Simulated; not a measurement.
# KTaO₃: phonon dispersion

KTaO₃ in the cubic space group Pm3̄m; a = 3.952 Å. The phonons were computed with LDA by finite displacements in a 3 × 3 × 3 supercell (a plane-wave cutoff of 420 eV and 6 × 6 × 6 k-points for the unit cell), at the computed lattice constants. The density of states beside it is slightly smoothed.

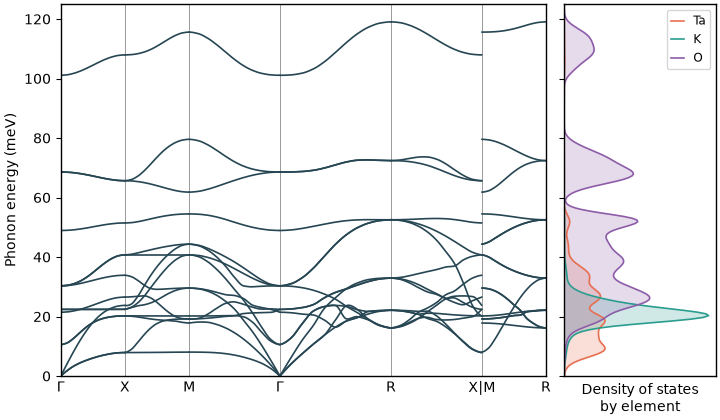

The top of the dispersion is 119.0 meV, reached at R. Between 79.6 and 101.1 meV there are no modes; this gap parts the highest branch from the rest. Along Γ–X, for example, the two lowest branches coincide: they are the transverse acoustic pair, which reaches 7.9 meV at X. The zero-point energy comes to 59 meV per atom. Close to Γ the long-range electric field of the longitudinal optical vibrations matters: towards X the highest mode starts at 101.1 meV, while without that field no zone-centre mode would lie above 68.6 meV.

The lowest polar modes of KTaO₃ at the zone centre depend strongly on volume, functional and k-points, so their values here are no measure of the real ones.

Run time: 10 min on 1 × NVIDIA GB200 with 18 threads of Arm Neoverse V2, shared host (finite-displacement phonons and thermal conductivity, LDA, KTaO3, 5 atoms in the unit cell, k-mesh 6×6×6, cutoff 420 eV, supercell 3×3×3, third-order supercell 3×3×3, dense mesh 13×13×13).
